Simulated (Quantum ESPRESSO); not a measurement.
**SrCl2 (Fm-3m): modes at Γ and the response to a field**

Which modes does SrCl2 (Fm-3m) have at the zone centre?

Program: Quantum ESPRESSO 7.5. Level of theory: DFT LDA, scalar-relativistic, plane waves, PseudoDojo norm-conserving pseudopotentials. Results are calculated unless marked as measured.

## Step 1: The structure

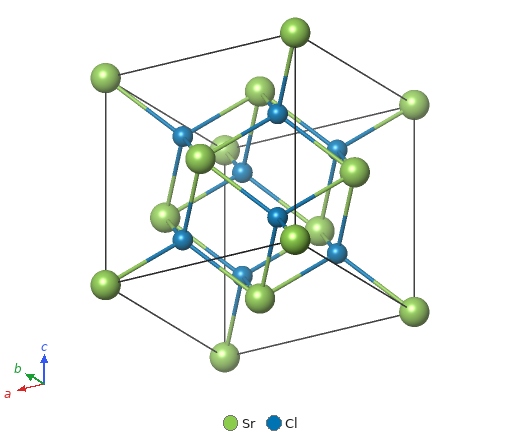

Start, viewed from a free direction; strontium green, chlorine blue. This picture shows the conventional cell, with its axes. Some periodic images of atoms are drawn too.

## Step 2: A first look

Before anything dear is run, a loose run with smearing shows whether this is a metal and how far the cell is from rest.

File probe.in:

```
 &control
    calculation='scf',
    prefix='x',
    outdir='./tmp',
    pseudo_dir='./pseudo',
    tprnfor=.true.,
    tstress=.true.,
    verbosity='high',
 /
 &system
    ibrav=0,
    nat=3,
    ntyp=2,
    ecutwfc=68.0,
    occupations='smearing',
    smearing='gaussian',
    degauss=0.01,
 /
 &electrons
    conv_thr=1.0d-07,
    mixing_beta=0.7,
    electron_maxstep=100,
 /
ATOMIC_SPECIES
 Sr     87.6200  Sr.upf
 Cl     35.4500  Cl.upf
CELL_PARAMETERS angstrom
     0.000000000    3.488350000    3.488350000
     3.488350000    0.000000000    3.488350000
     3.488350000    3.488350000    0.000000000
ATOMIC_POSITIONS crystal
 Sr     0.000000000   0.000000000   0.000000000
 Cl     0.250000000   0.250000000   0.250000000
 Cl     0.750000000   0.750000000   0.750000000
K_POINTS automatic
 4 4 4 0 0 0
```

Launch:

```bash
> OMP_NUM_THREADS=1 mpirun -n 4 pw.x -nk 4 -in probe.in > probe.out
```

Output:

```text
[banners, grids, parts of the stress and lines that vanish by symmetry left out]
Program PWSCF v.7.5
     Message from routine setup:
     using ibrav=0 with symmetry is DISCOURAGED, use correct ibrav instead
[...]
kinetic-energy cutoff     =      68.0000  Ry
     charge density cutoff     =     272.0000  Ry
     scf convergence threshold =      1.0E-07
[...]
Exchange-correlation= SLA  PW   NOGX NOGC
                           (   1   4   0   0   0   0   0)
[...]
48 Sym. Ops., with inversion, found
[...]
(     0          1          0      )
                  (     0          0          1      )
[...]
( -0.0000000  1.0000000  0.0000000 )
                  ( -0.0000000  0.0000000  1.0000000 )
[...]
(     1          0         -1      )
                  (     0          0         -1      )
[...]
(    -1          1          0      )
                  (     0          1         -1      )
[...]
( -1.0000000  0.0000000 -0.0000000 )
                  ( -0.0000000  1.0000000 -0.0000000 )
[...]
number of k points=     8  Gaussian smearing, width (Ry)=  0.0100
[...]
End of self-consistent calculation
[...]
the Fermi energy is     4.6284 ev
!    total energy              =    -134.69796268 Ry
[...]
convergence has been achieved in   7 iterations
[...]
atom    1 type  1   force =     0.00000000   -0.00000000    0.00000000
     atom    2 type  2   force =    -0.00000000    0.00000000   -0.00000000
     atom    3 type  2   force =     0.00000000   -0.00000000    0.00000000
[...]
Total force =     0.000000     Total SCF correction =     0.000000
[...]
total   stress  (Ry/bohr**3)                   (kbar)     P=      -28.76
[...]
XML data file, charge density, pseudopotentials, collected wavefunctions

   JOB DONE.
```

Run time: 5.1 s. Hardware: 4 MPI ranks of Intel Xeon Platinum 8259CL at 2.50GHz (Skylake/Cascade Lake), shared host.

Read from the output:

```
volume per atom   : 28.30 Å³
pressure          : -2.876 GPa
gap on the k-mesh : 4.881 eV
```

A gap of 4.9 eV opens on this mesh, so the crystal is taken as an insulator; the start stands at -2.9 GPa.

## Step 3: Relaxation

The relaxation runs at a cutoff a fifth above that of the response, since stress converges more slowly with the basis than frequencies do. Forces and stress are brought to rest with tight thresholds.

File relax.in:

```
 &control
    calculation='vc-relax',
    prefix='x',
    outdir='./tmp',
    pseudo_dir='./pseudo',
    tprnfor=.true.,
    tstress=.true.,
    forc_conv_thr=2.0d-05,
    etot_conv_thr=1.0d-07,
    nstep=40,
 /
 &system
    ibrav=0,
    nat=3,
    ntyp=2,
    ecutwfc=82,
    occupations='fixed',
    nbnd=14,
 /
 &electrons
    conv_thr=1.0d-11,
    mixing_beta=0.7,
    electron_maxstep=100,
 /
 &ions
 /
 &cell
    press_conv_thr=0.2,
 /
ATOMIC_SPECIES
 Sr     87.6200  Sr.upf
 Cl     35.4500  Cl.upf
CELL_PARAMETERS angstrom
     0.000000000    3.488350000    3.488350000
     3.488350000    0.000000000    3.488350000
     3.488350000    3.488350000    0.000000000
ATOMIC_POSITIONS crystal
 Sr     0.000000000   0.000000000   0.000000000
 Cl     0.250000000   0.250000000   0.250000000
 Cl     0.750000000   0.750000000   0.750000000
K_POINTS automatic
 6 6 6 0 0 0
```

Launch:

```bash
> OMP_NUM_THREADS=1 mpirun -n 4 pw.x -nk 4 -in relax.in > relax.out
```

Output:

```text
[banners, grids, parts of the stress and lines that vanish by symmetry left out]
[banner, memory and clock lines left out]
Program PWSCF v.7.5

[...]
kinetic-energy cutoff     =      82.0000  Ry
     charge density cutoff     =     328.0000  Ry
     scf convergence threshold =      1.0E-11
[...]
energy convergence thresh.=      1.0E-07
     force convergence thresh. =      2.0E-05
     press convergence thresh. =      2.0E-01
     Exchange-correlation= SLA  PW   NOGX NOGC
                           (   1   4   0   0   0   0   0)
[...]
48 Sym. Ops., with inversion, found
[...]
number of k points=    16
[...]
End of self-consistent calculation
[...]
highest occupied, lowest unoccupied level (ev):     2.9005    7.7817
!    total energy              =    -134.69799361 Ry
[...]
convergence has been achieved in  11 iterations
[...]
atom    1 type  1   force =    -0.00000000    0.00000000    0.00000000
     atom    2 type  2   force =     0.00000000   -0.00000000    0.00000000
     atom    3 type  2   force =    -0.00000000    0.00000000   -0.00000000
     Total force =     0.000000     Total SCF correction =     0.000000
[...]
total   stress  (Ry/bohr**3)                   (kbar)     P=      -28.67
[...]
number of bfgs steps    =   0
[...]
CELL_PARAMETERS (angstrom)
[...]
ATOMIC_POSITIONS (crystal)
Sr               0.0000000000       -0.0000000000       -0.0000000000
Cl               0.2500000000        0.2500000000        0.2500000000
Cl               0.7500000000        0.7500000000        0.7500000000
[...]
New effective cutoffs (rho, wfc):  331.19   82.80
[...]
End of self-consistent calculation
[...]
highest occupied, lowest unoccupied level (ev):     3.0421    7.9785
!    total energy              =    -134.69948834 Ry
[...]
convergence has been achieved in   7 iterations
[...]
atom    1 type  1   force =    -0.00000000   -0.00000000    0.00000000
     atom    2 type  2   force =    -0.00000000    0.00000000   -0.00000000
     atom    3 type  2   force =     0.00000000   -0.00000000    0.00000000
     Total force =     0.000000     Total SCF correction =     0.000000
[...]
total   stress  (Ry/bohr**3)                   (kbar)     P=      -24.04
[...]
number of bfgs steps    =   1
[...]
WARNING: bfgs curvature condition failed, Theta= 0.964
[...]
CELL_PARAMETERS (angstrom)
[...]
ATOMIC_POSITIONS (crystal)
Sr               0.0000000000       -0.0000000000       -0.0000000000
[...]
New effective cutoffs (rho, wfc):  336.10   84.03
[...]
End of self-consistent calculation
[...]
highest occupied, lowest unoccupied level (ev):     3.2606    8.2810
!    total energy              =    -134.70119137 Ry
[...]
convergence has been achieved in   7 iterations
[...]
atom    1 type  1   force =     0.00000000   -0.00000000    0.00000000
     atom    2 type  2   force =    -0.00000000    0.00000000    0.00000000
     atom    3 type  2   force =     0.00000000   -0.00000000   -0.00000000
     Total force =     0.000000     Total SCF correction =     0.000000
[...]
total   stress  (Ry/bohr**3)                   (kbar)     P=      -16.38
[...]
number of bfgs steps    =   2
[...]
CELL_PARAMETERS (angstrom)
[...]
ATOMIC_POSITIONS (crystal)
[...]
New effective cutoffs (rho, wfc):  345.47   86.37
[...]
End of self-consistent calculation
[...]
highest occupied, lowest unoccupied level (ev):     3.6835    8.7862
!    total energy              =    -134.70246386 Ry
[...]
convergence has been achieved in   7 iterations
[...]
atom    1 type  1   force =     0.00000000    0.00000000    0.00000000
     atom    2 type  2   force =     0.00000000    0.00000000    0.00000000
     atom    3 type  2   force =    -0.00000000   -0.00000000   -0.00000000
     Total force =     0.000000     Total SCF correction =     0.000000
[...]
total   stress  (Ry/bohr**3)                   (kbar)     P=        0.24
[...]
number of bfgs steps    =   4
[...]
CELL_PARAMETERS (angstrom)
[...]
ATOMIC_POSITIONS (crystal)
[...]
New effective cutoffs (rho, wfc):  345.34   86.34
[...]
End of self-consistent calculation
[...]
highest occupied, lowest unoccupied level (ev):     3.6777    8.7809
!    total energy              =    -134.70246409 Ry
[...]
convergence has been achieved in   5 iterations
[...]
atom    1 type  1   force =     0.00000000    0.00000000    0.00000000
     atom    2 type  2   force =    -0.00000000    0.00000000   -0.00000000
     atom    3 type  2   force =    -0.00000000    0.00000000    0.00000000
     Total force =     0.000000     Total SCF correction =     0.000000
[...]
total   stress  (Ry/bohr**3)                   (kbar)     P=       -0.00
[...]
number of bfgs steps    =   5
[...]
small trust_radius: resetting bfgs history
[...]
CELL_PARAMETERS (angstrom)
[...]
ATOMIC_POSITIONS (crystal)
[...]
New effective cutoffs (rho, wfc):  345.35   86.34
[...]
End of self-consistent calculation
[...]
highest occupied, lowest unoccupied level (ev):     3.6777    8.7809
!    total energy              =    -134.70246409 Ry
[...]
convergence has been achieved in   2 iterations
[...]
atom    1 type  1   force =     0.00000000    0.00000000    0.00000000
     atom    2 type  2   force =     0.00000000   -0.00000000   -0.00000000
     atom    3 type  2   force =     0.00000000    0.00000000   -0.00000000
     Total force =     0.000000     Total SCF correction =     0.000000
[...]
total   stress  (Ry/bohr**3)                   (kbar)     P=       -0.00
[...]
bfgs converged in   7 scf cycles and   6 bfgs steps
[...]
End of BFGS Geometry Optimization
     Final enthalpy           =    -134.7024640904 Ry
     File ./tmp/x.bfgs deleted, as requested
[...]
CELL_PARAMETERS (angstrom)
[...]
ATOMIC_POSITIONS (crystal)
[...]
Cl               0.2500000000        0.2500000000        0.2500000000
Cl               0.7500000000        0.7500000000        0.7500000000
[...]
Final scf calculation at the relaxed structure.
[...]
kinetic-energy cutoff     =      82.0000  Ry
     charge density cutoff     =     328.0000  Ry
     scf convergence threshold =      1.0E-13
[...]
press convergence thresh. =      2.0E-01
     Exchange-correlation= SLA  PW   NOGX NOGC
                           (   1   4   0   0   0   0   0)
[...]
48 Sym. Ops., with inversion, found
[...]
number of k points=    16
[...]
c_bands:  2 eigenvalues not converged
[...]
End of self-consistent calculation
[...]
highest occupied, lowest unoccupied level (ev):     3.6777    8.7809
!    total energy              =    -134.70245609 Ry
[...]
convergence has been achieved in  11 iterations
[...]
atom    1 type  1   force =    -0.00000000    0.00000000    0.00000000
     atom    2 type  2   force =     0.00000000    0.00000000    0.00000000
     atom    3 type  2   force =    -0.00000000    0.00000000   -0.00000000
     Total force =     0.000000     Total SCF correction =     0.000000
[...]
total   stress  (Ry/bohr**3)                   (kbar)     P=       -0.01
[...]
XML data file, charge density, pseudopotentials, collected wavefunctions
```

The job ended after 56 s (4 MPI ranks).

Step by step:

| step | energy less that of the first step (eV) | largest force (eV/Å) | pressure (GPa) | volume (Å³) |
| --- | --- | --- | --- | --- |
| 1 | 0.0000 | 0.0000 | -2.87 | 84.90 |
| 2 | -0.0203 | 0.0000 | -2.40 | 83.66 |
| 3 | -0.0435 | 0.0000 | -1.64 | 81.83 |
| 4 | -0.0603 | 0.0000 | -0.31 | 79.14 |
| 5 | -0.0608 | 0.0000 | 0.02 | 78.53 |
| 6 | -0.0608 | 0.0000 | 0.00 | 78.57 |
| 7 | -0.0608 | 0.0000 | 0.00 | 78.57 |
| 8 | -0.0607 | 0.0000 | 0.00 | 78.57 |

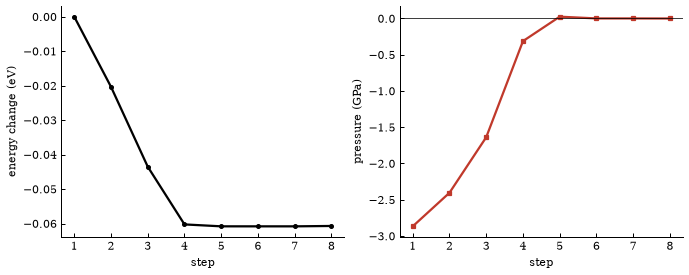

Energy and pressure along the relaxation.

| conventional cell, symmetrised | before | after | change |
| --- | --- | --- | --- |
| a (Å) | 6.977 | 6.799 | -2.5 % |
| b (Å) | 6.977 | 6.799 | -2.5 % |
| c (Å) | 6.977 | 6.799 | -2.5 % |
| volume (Å³/atom) | 28.30 | 26.19 | -7.5 % |

Final coordinates:

```
CELL_PARAMETERS angstrom
0.00000 3.39944 3.39944
3.39944 0.00000 3.39944
3.39944 3.39944 0.00000
ATOMIC_POSITIONS crystal
Sr 0.00000 0.00000 0.00000
Cl 0.25000 0.25000 0.25000
Cl 0.75000 0.75000 0.75000
```

The last row of the table of steps is pw.x's closing run on a basis chosen anew for the final cell, so its energy can jump.

This step gave:

| Property | Result |
| --- | --- |
| volume per atom | 26.19 Å³ |
| pressure | -0.001 GPa |
| gap on the k-mesh | 5.103 eV |

The volume changes by -7.5 % from the cell with which this run began.

## Step 4: Self-consistent run for the response

The response is built on this ground state, so it is converged far tighter than an energy would need. With a gap, occupations are fixed, which also allows the response to an electric field.

File scf.in:

```
 &control
    calculation='scf',
    prefix='x',
    outdir='./tmp',
    pseudo_dir='./pseudo',
    tprnfor=.true.,
    tstress=.true.,
 /
 &system
    ibrav=0,
    nat=3,
    ntyp=2,
    ecutwfc=68.0,
    occupations='fixed',
    nbnd=14,
 /
 &electrons
    conv_thr=1.0d-12,
    mixing_beta=0.7,
    electron_maxstep=100,
 /
ATOMIC_SPECIES
 Sr     87.6200  Sr.upf
 Cl     35.4500  Cl.upf
CELL_PARAMETERS angstrom
     0.000000000    3.399443882    3.399443882
     3.399443882    0.000000000    3.399443882
     3.399443882    3.399443882    0.000000000
ATOMIC_POSITIONS crystal
 Sr     0.000000000   0.000000000   0.000000000
 Cl     0.250000000   0.250000000   0.250000000
 Cl     0.750000000   0.750000000   0.750000000
K_POINTS automatic
 6 6 6 0 0 0
```

Launch:

```bash
> OMP_NUM_THREADS=1 mpirun -n 4 pw.x -nk 4 -in scf.in > scf.out
```

Output:

```text
[banners, grids, parts of the stress and lines that vanish by symmetry left out]
[banner, memory and clock lines left out]
Program PWSCF v.7.5

[...]
kinetic-energy cutoff     =      68.0000  Ry
     charge density cutoff     =     272.0000  Ry
     scf convergence threshold =      1.0E-12
[...]
Exchange-correlation= SLA  PW   NOGX NOGC
                           (   1   4   0   0   0   0   0)
[...]
48 Sym. Ops., with inversion, found
[...]
number of k points=    16
[...]
End of self-consistent calculation
[...]
highest occupied, lowest unoccupied level (ev):     3.6777    8.7810
!    total energy              =    -134.70243084 Ry
[...]
convergence has been achieved in  11 iterations
[...]
atom    1 type  1   force =     0.00000000   -0.00000000   -0.00000000
     atom    2 type  2   force =    -0.00000000   -0.00000000    0.00000000
     atom    3 type  2   force =    -0.00000000   -0.00000000    0.00000000
     Total force =     0.000000     Total SCF correction =     0.000000
[...]
total   stress  (Ry/bohr**3)                   (kbar)     P=       -0.03
[...]
XML data file, charge density, pseudopotentials, collected wavefunctions
```

The job ended after 9.3 s (4 MPI ranks; 36 s of CPU time).

Numbers from this step:

```yaml
pressure: -0.003000 GPa
```

The cell stands at -0.0030 GPa, close enough for phonons.

(Part 1 of 2 ends here.)

[Host names and launcher messages were left out of these logs when they were recorded.]

[Logs are printed without paths, hosts, clocks, repeated set-up lines and the standing remarks that a program may print on its own settings, such as how far it seeks lower states.]

[Hosts, paths, dates, database ids (printed as entryN), source tags and the programs' standing remarks are cut or masked in the printed files.]
